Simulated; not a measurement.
Single-point calculation, with input and output: CH₄NS (charge −1)

- system: CH₄NS, charge −1
- method: RKS B3LYP-D4/def2-TZVPPD

The geometry is a minimum found at another level. The geometry comes from this level: PBE0-D4/def2-TZVPD.

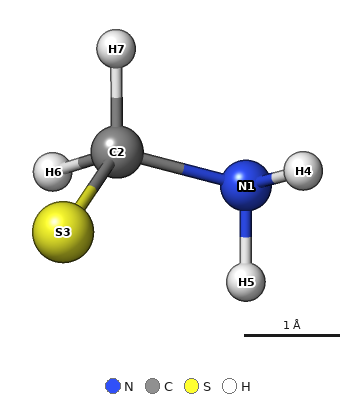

**Figure 1.** The input geometry (ball-and-stick view, seen at a tilt; atoms are numbered from 1 in the order of the input). Bond lengths as drawn: C–H 1.10 Å, C–N 1.47 Å, C–S 1.81 Å and H–N 1.02 Å.

**Input file**
```yaml
crystal:
  periodic: [false, false, false]
  atoms:
    - {symbol: N, position_ang: [-0.593999, 0.558302, -0.571011]}
    - {symbol: C, position_ang: [0.454881, 0.034106, 0.320485]}
    - {symbol: S, position_ang: [0.352638, -1.734590, 0.694218]}
    - {symbol: H, position_ang: [-0.563017, -0.033080, -1.399049]}
    - {symbol: H, position_ang: [-1.474596, 0.285557, -0.139153]}
    - {symbol: H, position_ang: [0.407113, 0.621529, 1.245219]}
    - {symbol: H, position_ang: [1.416990, 0.268186, -0.150718]}
basis:
  gaussian: {orbitals: "def2-TZVPPD.json"}
total_charge: -1
hamiltonian: {xc: {name: B3LYP}, dispersion: d4}
```

Machine: 2 threads of Intel Xeon, 11 GiB of memory available, shared host.

Launched with:
```bash
dft run in.yaml --threads 2 --pin off --events-out ev --progress --plain --max-ram 4352MiB
```

**The program's output**
```
Functional definition: B3LYP
  name "B3LYP"
  cite "Stephens, Devlin, Chabalowski & Frisch, J. Phys. Chem. 98, 11623 (1994) doi:10.1021/j100096a001"
  cite "Becke, Phys. Rev. A 38, 3098 (1988) doi:10.1103/PhysRevA.38.3098"
  cite "Lee, Yang & Parr, Phys. Rev. B 37, 785 (1988) doi:10.1103/PhysRevB.37.785"
  cite "Vosko, Wilk & Nusair, Can. J. Phys. 58, 1200 (1980) doi:10.1139/p80-159"
  parameter a0 = 0.2
  parameter ax = 0.72
  parameter ac = 0.81
  exchange = (1 - a0 - ax)*slater_x + ax*b88_x + a0*exact_x
  correlation = (1 - ac)*vwn_rpa_c + ac*lyp_c
933 factors; their error is unknown
mean field evaluation 1: about -13428.6286 eV, gradient 2.8e1 eV
mean field evaluation 2: about -13427.0181 eV, gradient 3.9e1 eV
mean field evaluation 4: about -13430.4299 eV, gradient 1.5e0 eV
mean field evaluation 8: about -13430.4382 eV, gradient 2.4e-2 eV
mean field evaluation 16: about -13430.4484 eV, gradient 3.5e-5 eV
mean field -13430.44841599 eV, -493.5598758029 hartree, gradient 3.5e-5 eV, S^2 0.000000; 0 other end points of the search recorded, 0 dependent functions left out
reference -13430.44865765 eV, -493.5598846836 hartree; 17, 17 occupied and 176, 176 virtual orbitals, 933 factors
Total energy: -13430.65648740 eV, -493.5675222862 hartree
```

**Results in brief**

- outcome: converged
- total energy: −13430.6565 eV
- mean-field energy: −13430.4487 eV
- dispersion energy: −0.2078 eV
- SCF solution under orbital rotations: stable
- wall time: 1.4 s (CPU time 2.6 s)
- peak memory: 0.38 GiB
